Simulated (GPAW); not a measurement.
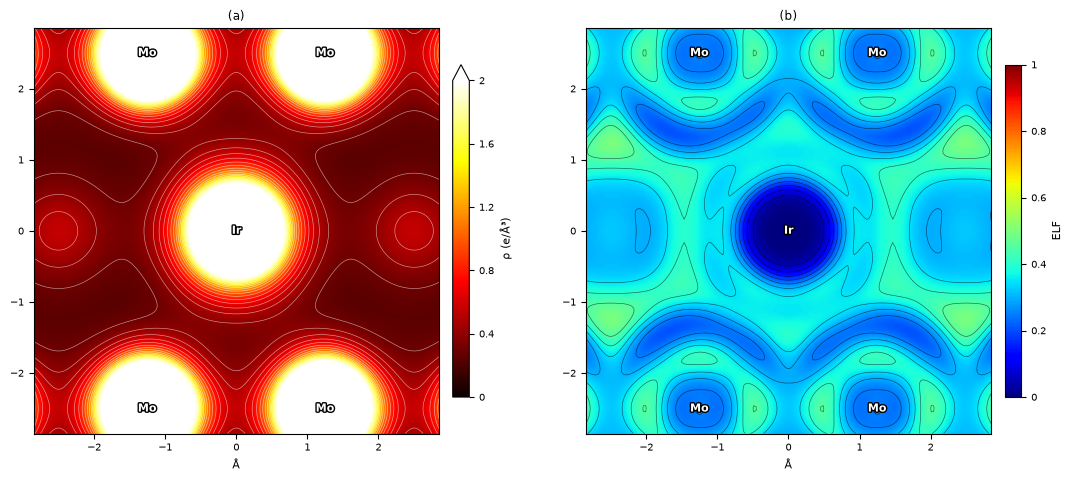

Figure. Mo₃Ir. (a) valence charge density (pseudo); (b) electron localisation function on the (100) plane of the conventional cell.

Space group Pm-3n; a structure from a database of computed crystals, not necessarily the ambient phase; computed pressure about −11 GPa in this cell.

All numbers below come from Kohn-Sham DFT of a periodic cell, PBEsol, PAW data sets made by gpaw-setup for the functional (GPAW).

The density is the valence pseudo-density of a PAW calculation; it isn't the true density close to the nuclei.

Question: Interpret the plot.

Answer: The plane passes through Ir and Mo nuclei. Mo–Mo (2.50 Å): ρ at the midpoint is about 0.56 e/Å³; the ELF is about 0.30 at the midpoint. Mo–Ir (2.80 Å): ρ is about 0.37 e/Å³ halfway; the ELF is about 0.35 at the midpoint. Between the atoms the lowest density in this plane is 0.24 e/Å³.

Cost: the PBEsol single point behind this (8 atoms in its input) took 4.4 min of wall time on one thread of Arm Neoverse V2. The host was shared with other jobs.
